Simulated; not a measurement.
## Te_F (0) in a 80-atom cell of BaLiF3 (Pm-3m)

How does the lattice of BaLiF3 (Pm-3m) respond to Te_F at charge 0, and which states lie at the filling edge? The model is a cell of 80 host atoms with 1 F taken out and 1 Te put in.

Main program and level: unnamed code; plane-wave PAW DFT, PBEsol; relaxation and single points of a defect supercell.

## 1. The structure

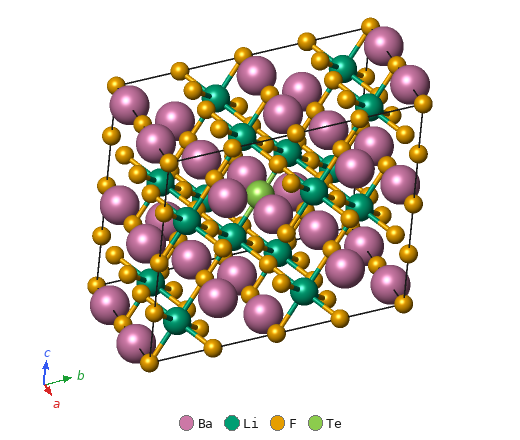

Start, viewed slightly off an axis; barium pink, lithium teal, fluorine orange, tellurium green. Some periodic images of atoms are drawn too.

The cell holds 80 atoms: 16 Ba, 16 Li, 47 F and 1 Te. Cell: a = 11.197 Å, b = 11.197 Å, c = 11.197 Å, α = 60.0°, β = 60.0°, γ = 60.0°. It derives from BaLiF3 (space group Pm-3m). Nearest the centre at fractional (0.500, 0.250, 0.750): Te55 at 0.00 Å, Li14 at 1.98 Å, Li53 at 1.98 Å, F49 at 2.80 Å, F40 at 2.80 Å, Ba41 at 2.80 Å, F58 at 2.80 Å, Ba71 at 2.80 Å.

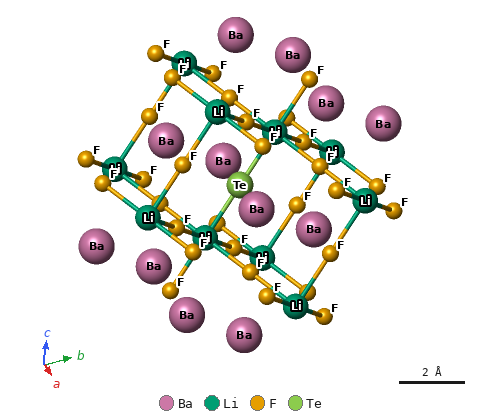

The atoms within 5 Å of the centre.

The host's dielectric constants go in as inputs: 2.69 for the electrons alone, 15.66 with the ions, computed on the host (DFPT, PBEsol).

The cell's shortest repeat is 11.2 Å.

Spin is on, and the cell's moment is fixed at 1 μB.

## 2. Relaxation, PBEsol

Random displacements of about 0.05 Å break the site symmetry at the start, so that the relaxation can reach a distorted minimum if there is one. Forces are taken at one point at (¼, ¼, ¼). The electron count is odd, so at least one spin is unpaired; this run locks the moment at 1 μB.

The input, q0_M1.relax/input.yaml:

```yaml
crystal:
  lattice:
    - [0.0, 7.91722089, 7.91722089]
    - [7.91722089, 0.0, 7.91722089]
    - [7.91722089, 7.91722089, 0.0]
  atoms:
    - { symbol: Ba, position: [0.0, 0.0, 0.0] }
    - { symbol: Ba, position: [0.25, 0.25, 0.25] }
    - { symbol: Li, position: [0.125, 0.125, 0.125] }
    - { symbol: Li, position: [0.375, 0.375, 0.375] }
    - { symbol: F, position: [0.0, 0.25, 0.25] }
    - { symbol: F, position: [0.25, 0.0, 0.0] }
    - { symbol: F, position: [0.0, 0.0, 0.25] }
    - { symbol: F, position: [0.25, 0.25, 0.0] }
    - { symbol: F, position: [0.0, 0.25, 0.0] }
    - { symbol: F, position: [0.25, 0.0, 0.25] }
    - { symbol: Ba, position: [0.0, 0.0, 0.5] }
    - { symbol: Ba, position: [0.25, 0.25, 0.75] }
    - { symbol: Li, position: [0.125, 0.125, 0.625] }
    - { symbol: Li, position: [0.375, 0.375, 0.875] }
    - { symbol: F, position: [0.0, 0.25, 0.75] }
    - { symbol: F, position: [0.25, 0.0, 0.5] }
    - { symbol: F, position: [0.0, 0.0, 0.75] }
    - { symbol: F, position: [0.25, 0.25, 0.5] }
    - { symbol: F, position: [0.0, 0.25, 0.5] }
    - { symbol: F, position: [0.25, 0.0, 0.75] }
    - { symbol: Ba, position: [0.0, 0.5, 0.0] }
    - { symbol: Ba, position: [0.25, 0.75, 0.25] }
    - { symbol: Li, position: [0.125, 0.625, 0.125] }
    - { symbol: Li, position: [0.375, 0.875, 0.375] }
    - { symbol: F, position: [0.0, 0.75, 0.25] }
    - { symbol: F, position: [0.25, 0.5, 0.0] }
    - { symbol: F, position: [0.0, 0.5, 0.25] }
    - { symbol: F, position: [0.25, 0.75, 0.0] }
    - { symbol: F, position: [0.0, 0.75, 0.0] }
    - { symbol: F, position: [0.25, 0.5, 0.25] }
    - { symbol: Ba, position: [0.0, 0.5, 0.5] }
    - { symbol: Ba, position: [0.25, 0.75, 0.75] }
    - { symbol: Li, position: [0.125, 0.625, 0.625] }
    - { symbol: Li, position: [0.375, 0.875, 0.875] }
    - { symbol: F, position: [0.0, 0.75, 0.75] }
    - { symbol: F, position: [0.25, 0.5, 0.5] }
    - { symbol: F, position: [0.0, 0.5, 0.75] }
    - { symbol: F, position: [0.25, 0.75, 0.5] }
    - { symbol: F, position: [0.0, 0.75, 0.5] }
    - { symbol: F, position: [0.25, 0.5, 0.75] }
    - { symbol: Ba, position: [0.5, 0.0, 0.0] }
    - { symbol: Ba, position: [0.75, 0.25, 0.25] }
    - { symbol: Li, position: [0.625, 0.125, 0.125] }
    - { symbol: Li, position: [0.875, 0.375, 0.375] }
    - { symbol: F, position: [0.5, 0.25, 0.25] }
    - { symbol: F, position: [0.75, 0.0, 0.0] }
    - { symbol: F, position: [0.5, 0.0, 0.25] }
    - { symbol: F, position: [0.75, 0.25, 0.0] }
    - { symbol: F, position: [0.5, 0.25, 0.0] }
    - { symbol: F, position: [0.75, 0.0, 0.25] }
    - { symbol: Ba, position: [0.5, 0.0, 0.5] }
    - { symbol: Ba, position: [0.75, 0.25, 0.75] }
    - { symbol: Li, position: [0.625, 0.125, 0.625] }
    - { symbol: Li, position: [0.875, 0.375, 0.875] }
    - { symbol: Te, position: [0.5, 0.25, 0.75] }
    - { symbol: F, position: [0.75, 0.0, 0.5] }
    - { symbol: F, position: [0.5, 0.0, 0.75] }
    - { symbol: F, position: [0.75, 0.25, 0.5] }
    - { symbol: F, position: [0.5, 0.25, 0.5] }
    - { symbol: F, position: [0.75, 0.0, 0.75] }
    - { symbol: Ba, position: [0.5, 0.5, 0.0] }
    - { symbol: Ba, position: [0.75, 0.75, 0.25] }
    - { symbol: Li, position: [0.625, 0.625, 0.125] }
    - { symbol: Li, position: [0.875, 0.875, 0.375] }
    - { symbol: F, position: [0.5, 0.75, 0.25] }
    - { symbol: F, position: [0.75, 0.5, 0.0] }
    - { symbol: F, position: [0.5, 0.5, 0.25] }
    - { symbol: F, position: [0.75, 0.75, 0.0] }
    - { symbol: F, position: [0.5, 0.75, 0.0] }
    - { symbol: F, position: [0.75, 0.5, 0.25] }
    - { symbol: Ba, position: [0.5, 0.5, 0.5] }
    - { symbol: Ba, position: [0.75, 0.75, 0.75] }
    - { symbol: Li, position: [0.625, 0.625, 0.625] }
    - { symbol: Li, position: [0.875, 0.875, 0.875] }
    - { symbol: F, position: [0.5, 0.75, 0.75] }
    - { symbol: F, position: [0.75, 0.5, 0.5] }
    - { symbol: F, position: [0.5, 0.5, 0.75] }
    - { symbol: F, position: [0.75, 0.75, 0.5] }
    - { symbol: F, position: [0.5, 0.75, 0.5] }
    - { symbol: F, position: [0.75, 0.5, 0.75] }
  host:
    repeats: [2, 2, 2]
    atoms:
      - { symbol: Ba, position: [0.0, 0.0, 0.0] }
      - { symbol: Ba, position: [0.5, 0.5, 0.5] }
      # ... 8 more atoms of the perfect host
basis:
  ecutwfc: 420
  xc_grid: 2
hamiltonian:
  xc: pbesol
kpoints:
  mp_grid: { grid: [1, 1, 1], shift: [0.25, 0.25, 0.25] }
magnetization:
  spin_polarized: true
  initial_magnetization: 1
  spin_locking: { lock_magnetization: hard }
scf:
  occupations: { method: fixed }
  max_iter: 60
output:
  forces: true
  charged_corrections:
    epsilon: 2.69
    static_epsilon: 15.66
    defect_position: [0.5, 0.25, 0.75]
relax:
  f_tol: 0.02
  max_steps: 80
  random_displacement: { amplitude: 0.05, seed: 5697 }
checkpoint:
  write: "../q0_M1.relax.run"
  compress: false
  write_wavefunctions: true
  write_every: 100000
```

Started as:

```sh
dft run input.yaml --threads 4 --pin off --max-ram 6594MiB --backend cpu --events-out ev --progress --plain --runs-dir out
```

Numbers of over 12 decimals in the logs are rounded to 6 here.

Log:

```text
[... repeated set-up lines and file paths are left out, and long positions are rounded to six places ...]
Engine: dft, aarch64-unknown-linux-gnu
Pseudopotentials: kind: paw
Pseudopotential: Ba, paw, valence charge 10, recommended cutoff 420 eV (normal), Ba.paw
Pseudopotential: Li, paw, valence charge 3, recommended cutoff 420 eV (normal), Li.paw
Pseudopotential: F, paw, valence charge 7, recommended cutoff 420 eV (normal), F.paw
Pseudopotential: Te, paw, valence charge 16, recommended cutoff 420 eV (normal), Te.paw
Functional definition: PBEsol
  exchange = pbesol_x
  correlation = pbesol_c
Crystal: 80 atoms, lattice volume = 992.541 Å³
Basis set: ecut = 420 eV, 19579 PW (Γ), exchange–correlation on 150×150×150 points (8 copies of the dense FFT grid, shifted against one another)
Bands: 357, of which v1, the nominal top of the filled ones, is band 277 counted from 1 (276 counted from 0)
Symmetry: 1 space group operations
k-points: 1
Non-local potential: Ba, projectors of the file, l = 0: 3, l = 1: 2, l = 2: 2, l = 3: 2
Non-local potential: Li, projectors of the file, l = 0: 3, l = 1: 2, l = 2: 1
Non-local potential: F, projectors of the file, l = 0: 2, l = 1: 2, l = 2: 1
Non-local potential: Te, projectors of the file, l = 0: 2, l = 1: 2, l = 2: 2, l = 3: 2
PAW form: soft (Blöchl's): semilocal exchange-correlation on the pseudo side does not see the compensation charge
PAW frozen core: Ba, regenerated for the run's functional, and the local potential with it (the file was generated under x = pbe(κ = 0.804, μ = 0.219515), c = pbe(β = 0.066725))
PAW frozen core: F, regenerated for the run's functional, and the local potential with it (the file was generated under x = pbe(κ = 0.804, μ = 0.219515), c = pbe(β = 0.066725))
PAW frozen core: Te, regenerated for the run's functional, and the local potential with it (the file was generated under x = pbe(κ = 0.804, μ = 0.219515), c = pbe(β = 0.066725))
PAW one-centre angular grid: Ba, 194 points (default); XC on 64 Gauss nodes
PAW one-centre angular grid: Li, 110 points (default); XC on 64 Gauss nodes
PAW one-centre angular grid: F, 110 points (default); XC on 64 Gauss nodes
PAW one-centre angular grid: Te, 590 points (default); XC on 64 Gauss nodes
Initial density: superposition of atomic densities (chi_scale 0.1, normalization cell, long waves kept (reshape's long-wave potential 0.62 eV rms))
Starting moments: Σ|m| = 1 μB on 80 of 80 sites
Initial wavefunctions: pseudopotential atomic-orbital guess
Functional: x = pbesol(κ = 0.804, μ = 0.123457), c = pbesol(β = 0.046)
SCF iter   1: F=—  HF=-141784.626186 eV  |F-HF|=—  |Δ(HF+E_count)|=         —  Δρ=8.17e-2 (↑7.91e-2 ↓8.17e-2)  dr2=3.05e2  dr2_m=4.13e-1  M=1.000 μB ∫|m|=1.075 μB  β_m=0.30  ethr=3.10e-3  ⟨swp⟩=8.0  Hψ=2680  notcnv=0  defer=156
preconditioner: auto → Resta (q_TF=auto, 2.475 Å⁻¹)  ε∞=4.4  [insulator: Δε(μ)=0.070 eV  Ē_g=14.014 eV  n_scr=258 (ndim 8)  ℏωp=25.8 eV  f_vac=0.000  ε∞_Penn≈4.4]
spin=Collinear: Resta preconditioning applied to the charge; magnetization (m = ρ↑ − ρ↓) channel mixes plain (no charge-response kernel on spin).
SCF iter   2: F=—  HF=-141723.755423 eV  |F-HF|=—  |Δ(HF+E_count)|=    6.09e1  Δρ=2.86e-2 (↑2.34e-2 ↓2.86e-2)  dr2=6.24e1  dr2_m=4.56e-1  M=1.000 μB ∫|m|=1.087 μB  β_m=0.37  ethr=3.10e-3  ⟨swp⟩=5.0  Hψ=1499  notcnv=0  defer=154
SCF iter   3: F=—  HF=-141710.952604 eV  |F-HF|=—  |Δ(HF+E_count)|=    1.28e1  Δρ=1.65e-2 (↑1.31e-2 ↓1.65e-2)  dr2=1.22e1  dr2_m=2.48e-1  M=1.000 μB ∫|m|=1.135 μB  β_m=0.45  ethr=3.10e-3  ⟨swp⟩=4.5  Hψ=1293  notcnv=0  defer=156
SCF iter   4: F=—  HF=-141707.935777 eV  |F-HF|=—  |Δ(HF+E_count)|=    3.02e0  Δρ=7.27e-3 (↑7.27e-3 ↓6.94e-3)  dr2=2.86e0  dr2_m=6.58e-2  M=1.000 μB ∫|m|=1.113 μB  β_m=0.52  ethr=2.20e-3  ⟨swp⟩=3.0  Hψ=1154  notcnv=0  defer=156
SCF iter   5: F=—  HF=-141707.103654 eV  |F-HF|=—  |Δ(HF+E_count)|=   8.32e-1  Δρ=2.69e-3 (↑2.58e-3 ↓2.69e-3)  dr2=2.67e-1  dr2_m=4.20e-3  M=1.000 μB ∫|m|=1.095 μB  β_m=0.60  ethr=5.17e-4  ⟨swp⟩=4.5  Hψ=1143  notcnv=0  defer=157
SCF iter   6: F=—  HF=-141707.086195 eV  |F-HF|=—  |Δ(HF+E_count)|=   1.75e-2  Δρ=1.57e-3 (↑1.11e-3 ↓1.57e-3)  dr2=4.80e-2  dr2_m=2.17e-3  M=1.000 μB ∫|m|=1.092 μB  β_m=0.66  ethr=4.83e-5  ⟨swp⟩=4.0  Hψ=1136  notcnv=0  defer=157
SCF iter   7: F=—  HF=-141707.090036 eV  |F-HF|=—  |Δ(HF+E_count)|=   3.84e-3  Δρ=8.24e-4 (↑6.06e-4 ↓8.24e-4)  dr2=1.39e-2  dr2_m=5.56e-4  M=1.000 μB ∫|m|=1.087 μB  β_m=0.65  ethr=8.68e-6  ⟨swp⟩=4.0  Hψ=1052  notcnv=0  defer=157
SCF iter   8: F=—  HF=-141707.089209 eV  |F-HF|=—  |Δ(HF+E_count)|=   8.27e-4  Δρ=1.48e-4 (↑1.46e-4 ↓1.48e-4)  dr2=6.93e-4  dr2_m=3.80e-6  M=1.000 μB ∫|m|=1.086 μB  β_m=0.69  ethr=2.51e-6  ⟨swp⟩=2.5  Hψ=1046  notcnv=0  defer=157
SCF iter   9: F=—  HF=-141707.090374 eV  |F-HF|=—  |Δ(HF+E_count)|=   1.17e-3  Δρ=8.96e-5 (↑7.03e-5 ↓8.96e-5)  dr2=2.19e-4  dr2_m=5.49e-6  M=1.000 μB ∫|m|=1.085 μB  β_m=0.71  ethr=1.25e-7  ⟨swp⟩=2.0  Hψ=1235  notcnv=0  defer=157
SCF iter  10: F=—  HF=-141707.090344 eV  |F-HF|=—  |Δ(HF+E_count)|=   2.99e-5  Δρ=1.74e-5 (↑1.58e-5 ↓1.74e-5)  dr2=1.16e-5  dr2_m=1.07e-7  M=1.000 μB ∫|m|=1.085 μB  β_m=0.78  ethr=3.97e-8  ⟨swp⟩=2.0  Hψ=1116  notcnv=0  defer=157
SCF iter  11: F=-141707.090343 eV  HF=-141707.090345 eV  |F-HF|=1.27e-6  |Δ(HF+E_count)|=   4.39e-7  Δρ=1.09e-5 (↑9.36e-6 ↓1.09e-5)  dr2=3.02e-6  dr2_m=3.81e-8  M=1.000 μB ∫|m|=1.085 μB  ethr=1.81e-9  ⟨swp⟩=4.0  Hψ=1833  notcnv=0
SCF 1 converged in 11 iterations: F = -141707.090343 eV  dr2 = 3.02e-6
  greatest PAW one-centre occupation: 1.001 electrons in one spin orbital (limit 2), on the Te atom at site 54 (counted from 0), in its partial waves of l = 2
relax step   1: F+E_penalty+E_count = -141707.09034344 eV  Δ(F+E_penalty+E_count) = +0.000e0 eV  max|allowed force component| = 7.263e0 eV/Å  Δτ_max = 0.0000 Å  (11 SCF iters, dr2 threshold 1.00e-5 eV, accepted)
[... the SCF cycles and remarks between the steps are left out from here to the last step ...]
relax step   2: F+E_penalty+E_count = -141710.03794395 eV  Δ(F+E_penalty+E_count) = -2.948e0 eV  max|allowed force component| = 4.364e0 eV/Å  Δτ_max = 0.1994 Å  (6 SCF iters, dr2 threshold 1.00e-4 eV, accepted)
relax step   3: F+E_penalty+E_count = -141711.88420696 eV  Δ(F+E_penalty+E_count) = -1.846e0 eV  max|allowed force component| = 2.147e0 eV/Å  Δτ_max = 0.2000 Å  (6 SCF iters, dr2 threshold 1.00e-4 eV, accepted)
relax step   4: F+E_penalty+E_count = -141712.35574885 eV  Δ(F+E_penalty+E_count) = -4.715e-1 eV  max|allowed force component| = 1.987e-1 eV/Å  Δτ_max = 0.2000 Å  (5 SCF iters, dr2 threshold 1.00e-4 eV, accepted)
relax step   5: F+E_penalty+E_count = -141712.39252558 eV  Δ(F+E_penalty+E_count) = -3.678e-2 eV  max|allowed force component| = 7.493e-2 eV/Å  Δτ_max = 0.0503 Å  (6 SCF iters, dr2 threshold 2.47e-6 eV, accepted)
relax step   6: F+E_penalty+E_count = -141712.40095393 eV  Δ(F+E_penalty+E_count) = -8.428e-3 eV  max|allowed force component| = 2.745e-2 eV/Å  Δτ_max = 0.0366 Å  (9 SCF iters, accepted)
SCF iter   1: F=—  HF=-141712.400419 eV  |F-HF|=—  |Δ(HF+E_count)|=         —  Δρ=1.38e-4 (↑1.29e-4 ↓1.38e-4)  dr2=3.99e-4  dr2_m=5.92e-6  M=1.000 μB ∫|m|=1.087 μB  β_m=0.30  ethr=1.12e-6  ⟨swp⟩=4.5  Hψ=1385  notcnv=0  defer=157
SCF iter   2: F=—  HF=-141712.400367 eV  |F-HF|=—  |Δ(HF+E_count)|=   5.25e-5  Δρ=9.32e-5 (↑8.82e-5 ↓9.32e-5)  dr2=1.81e-4  dr2_m=2.71e-6  M=1.000 μB ∫|m|=1.087 μB  β_m=0.59  ethr=7.22e-8  ⟨swp⟩=1.5  Hψ=743  notcnv=0  defer=154
SCF iter   3: F=—  HF=-141712.400339 eV  |F-HF|=—  |Δ(HF+E_count)|=   2.83e-5  Δρ=1.61e-5 (↑1.44e-5 ↓1.61e-5)  dr2=6.40e-6  dr2_m=8.62e-8  M=1.000 μB ∫|m|=1.087 μB  β_m=0.59  ethr=3.27e-8  ⟨swp⟩=2.0  Hψ=1083  notcnv=0  defer=152
SCF iter   4: F=—  HF=-141712.401497 eV  |F-HF|=—  |Δ(HF+E_count)|=   1.16e-3  Δρ=5.39e-6 (↑5.29e-6 ↓5.39e-6)  dr2=9.21e-7  dr2_m=4.25e-9  M=1.000 μB ∫|m|=1.087 μB  β_m=0.70  ethr=1.16e-9  ⟨swp⟩=2.0  Hψ=977  notcnv=0  defer=152
SCF iter   5: F=-141712.401497 eV  HF=-141712.401497 eV  |F-HF|=2.63e-8  |Δ(HF+E_count)|=   2.59e-8  Δρ=1.55e-6 (↑1.47e-6 ↓1.55e-6)  dr2=9.38e-8  dr2_m=4.66e-10  M=1.000 μB ∫|m|=1.087 μB  ethr=1.81e-11  ⟨swp⟩=3.0  Hψ=2621  notcnv=0
SCF 7 converged in 5 iterations: F = -141712.401497 eV  dr2 = 9.38e-8
relax step   7: F+E_penalty+E_count = -141712.40149730 eV  Δ(F+E_penalty+E_count) = -5.434e-4 eV  max|allowed force component| = 8.372e-3 eV/Å  Δτ_max = 0.0049 Å  (5 SCF iters, accepted)
NSCF: frozen V_eff on 1 k-points
the band table was solved once a step of the walk had ended and its energy, with any forces and stress, was formed, with the checks that follow a solve (3259 applications of the Hamiltonian). They found nothing against the state; [...]
SCF converged after 5 iterations
Magnetization: 1.0000 μB (277.0000 up, 276.0000 down)
Absolute magnetization: 1.0913 μB (∫|ρ↑−ρ↓|, with the PAW one-centre terms)
Spin contamination: 0.0024 ħ² per cell (⟨S²⟩ above its minimum at these occupations)
Per-site moments (μB) at R_I (Å): [(-1.644101320154309e-5, 1.124162), (9.49695725881661e-5, 1.092721), (6.055100340351466e-5, 0.804451), [... 77 left out ...]
Free energy (F): -141712.401497 eV
Harris-Foulkes:  -141712.401497 eV  (|F-HF|=2.63e-8)
Internal energy: -141712.401497 eV  (E = F + TS)
E sigma→0 (E₀):  -141712.401497 eV
Fermi energy:    8.622148 (↑ 8.437519, ↓ 8.622148) eV
--- Per-component energies (eV) ---
  E_band       = -2334.695372
  E_kinetic    = 13021.954804
  E_local      = -30513.947924  (includes V_loc(G=0)·N_el)
  E_nonlocal   = 3568.097307
  E_hartree    = 11596.361271
  E_xc         = -6725.190020
  E_vxc        = -7348.587773  (∫ρ·V_xc dr)
  E_paw        = -96250.073756  (= ΣΔE_a)
  E_vpaw       = -4255.032800  (= ΣTr[D̂ρ^β])
  E_aug_tail   = 0.096331  (compensation charges beyond the density's cutoff)
  E_ewald      = -36414.492060
  E_core_change = 4.792549  (= ΣΔE_core)
  E_smearing   = -0.000000  (= −TS)
  E_closure    = -0.000000  (closes the sum)
  Σ components = -141712.401497   (vs F -141712.401497, Δ=0.00e0)
--- Forces (eV/Å), atoms counted from 1 ---
  atom   1  Ba    -0.00008518     0.00072796    -0.00217749
  atom   2  Ba     0.00044870    -0.00121165    -0.00104354
  [... 5 atoms left out ...]
  atom   8  F      0.00043979    -0.00023081     0.00285655
  [... 5 atoms left out ...]
  atom  14  Li     0.00499878    -0.00168409     0.00341384
  [... 26 atoms left out ...]
  atom  41  Ba    -0.00209214     0.00277878     0.00047889
  [... 7 atoms left out ...]
  atom  49  F     -0.00282655    -0.00330628     0.00066528
  [... 2 atoms left out ...]
  atom  52  Ba     0.00094674    -0.00252682     0.00158850
  atom  53  Li    -0.00836900     0.00372087    -0.00393486
  [... 1 atom left out ...]
  atom  55  Te     0.00387576     0.00309593     0.00460453
  [... 2 atoms left out ...]
  atom  58  F      0.00104370    -0.00000949    -0.00166508
  [... 1 atom left out ...]
  atom  60  F     -0.00330121    -0.00130280    -0.00174742
  [... 16 atoms left out ...]
  atom  77  F     -0.00224468     0.00026585    -0.00173173
  [... 3 atoms left out ...]
  max |Σ_I F_I| component: 2.21e-4 eV/Å
--- Band table (eV) ---
  k-point 0 ↑: bands = ["-34.8755", "-34.8749", "-34.8717", "-34.8710", [... 349 left out ...] "16.6549", "16.7990", "16.8264", "16.8312"]
  k-point 0 ↓: bands = ["-34.8755", "-34.8749", "-34.8717", "-34.8710", [... 349 left out ...] "16.6558", "16.8094", "16.8282", "16.8341"]
--- Relaxed structure (7 steps of the walk, 7 accepted, 0 SCFs on fresh bases) ---
  F+E_penalty+E_count = -141712.40149730 eV   max|allowed force component| = 8.372e-3 eV/Å
  atoms:
    - { symbol: Ba, position: [-0.000252, -0.002663, 0.002858] }
    - { symbol: Ba, position: [0.246501, 0.252454, 0.254192] }
    [... 5 atoms left out ...]
    - { symbol: F, position: [0.234034, 0.266707, 0.016142] }
    [... 5 atoms left out ...]
    - { symbol: Li, position: [0.345344, 0.404860, 0.906416] }
    [... 26 atoms left out ...]
    - { symbol: Ba, position: [0.499235, -0.023092, 0.023946] }
    [... 7 atoms left out ...]
    - { symbol: F, position: [0.482110, 0.267698, 0.017538] }
    [... 2 atoms left out ...]
    - { symbol: Ba, position: [0.773352, 0.250160, 0.750127] }
    - { symbol: Li, position: [0.653877, 0.095749, 0.593437] }
    [... 1 atom left out ...]
    - { symbol: Te, position: [0.499748, 0.250207, 0.749972] }
    [... 2 atoms left out ...]
    - { symbol: F, position: [0.765390, 0.233667, 0.483704] }
    [... 1 atom left out ...]
    - { symbol: F, position: [0.764731, -0.014542, 0.733377] }
    [... 16 atoms left out ...]
    - { symbol: F, position: [0.482557, 0.516688, 0.767432] }
    [... 3 atoms left out ...]
```

Run time: 4.1 min. Hardware: 4 threads of Arm Neoverse V2, shared host; peak memory 3.9 GiB; 16 min of CPU time.

(Part 1 of 2 ends here.)

[Logs are printed without paths, hosts, clocks, repeated set-up lines and the standing remarks that a program may print on its own settings, such as how far it seeks lower states.]

[Hosts, paths, dates, database ids (printed as entryN), source tags and the programs' standing remarks are cut or masked in the printed files.]

[A defect's name tells the site on which it was built; relaxed atoms can leave that site.]

[For some hosts the program warned that the k-mesh of the response run may be too coarse for force constants and the static dielectric constant; such warnings are not shown here.]
